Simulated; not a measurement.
# Free energy of Si against volume

Si (space group Fd3̄m, No. 227). Phonons at six volumes (PBE, Quantum ESPRESSO) give the vibrational free energy that is added to the static energy. Triangles mark the minima; the curves are shifted so that they don't overlap.

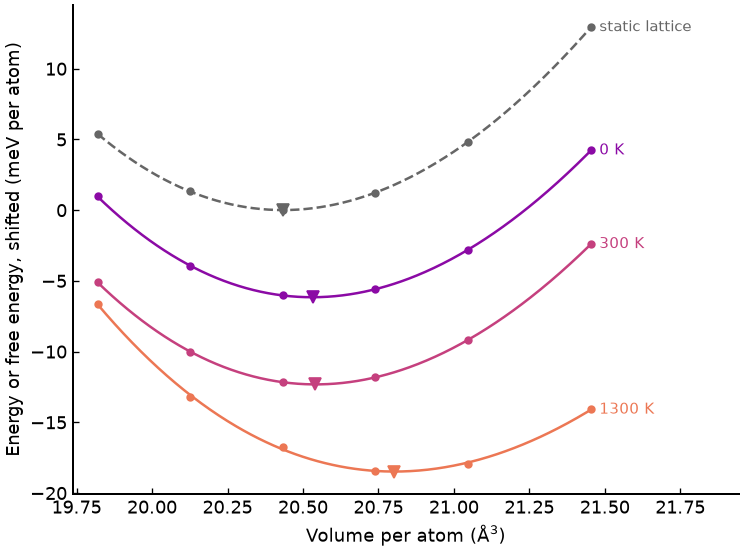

Zero-point vibrations alone move the best volume from 20.43 to 20.53 Å³ per atom, by 0.48 %. At 1300 K the minimum lies at 20.80 Å³, 1.3 % above that at 0 K. Where phonons soften on expansion, a larger volume gains entropy, and with temperature that outweighs the elastic cost.

The crystal structure behind this run, an ordinary form of Si, was measured under non-ambient conditions.

Values given without a source come from calculations.

Measured cost of this study's runs, whether or not they are used above (Quantum ESPRESSO's pw.x, PBE, Si, cutoff 40 Ry), all on 4 MPI ranks of Intel Xeon Platinum 8259CL at 2.50GHz (Skylake/Cascade Lake), shared host:

| run | atoms | k-mesh | supercell | runs | wall time |
| --- | --- | --- | --- | --- | --- |
| SCF | 2 | 6×6×6 | – | 1 | 2.7 s |
| cell relaxation | 2 | 10×10×10 | – | 1 | 15 s |
| SCF | 2 | 12×12×12 | – | 6 | 4.7 to 5.5 s each |
| SCF | 54 in the unit cell | 2×2×2 | 3×3×3 | 4 | 11 to 13 min each |
| SCF | 54 in the unit cell | 3×3×3 | 3×3×3 | 2 | 16 to 18 min each |

[This study's Quantum ESPRESSO runs used version 7.5.]
